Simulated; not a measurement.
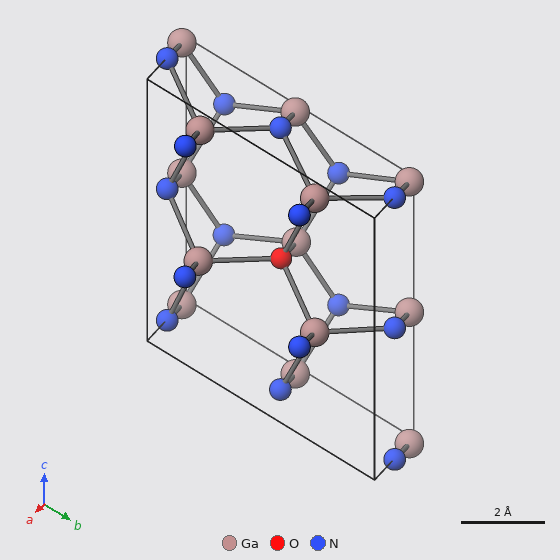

The figure gives a ball-and-stick picture of the atoms, viewed slightly off an axis. Atoms at the boundary of the supercell (the box) are drawn once for each face, edge or corner they touch. The host is GaN, in a cell of 16 sites, and the cell is neutral.

### Which defect is modelled here, and what are its neighbours?

Oxygen on a nitrogen site (a substitutional impurity). It is bonded to four Ga in a tetrahedral arrangement at about 2.0 Å.

Electronic-structure method: DFT PBE, scalar-relativistic, plane waves, PAW. Parameters: plane waves to 420 eV, a 3×3×3 mesh of k-points, Gaussian smearing of 0.01 eV, collinear spins.

### Is there a net spin in the supercell?

Yes, a net moment of 0.3 μB per cell in this solution, though bands are partly filled on the k-mesh, so it needn't be a moment of the defect.

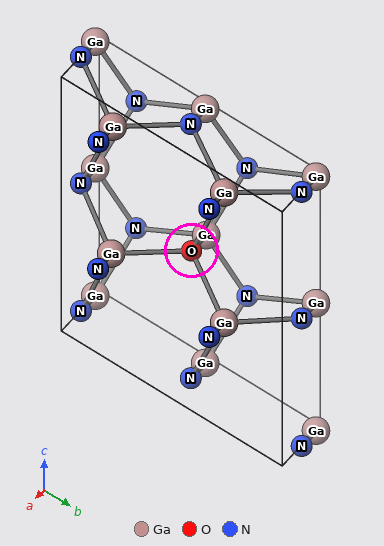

The same cell with a ring at the defect's site.

The atoms were relaxed in the host's cell with DFT PBE, scalar-relativistic, plane waves, PAW.

Timing: the PBE relaxation behind this (16 atoms in its input) took 3.2 min on 4 threads of AMD EPYC (Zen 3), with a peak memory of 0.91 GiB. Command: `dft run input.yaml --threads 4 --pin off --max-ram 8192MiB --backend cpu --events-out ev --progress --plain --runs-dir out`. The machine was shared, and the program was a development build.
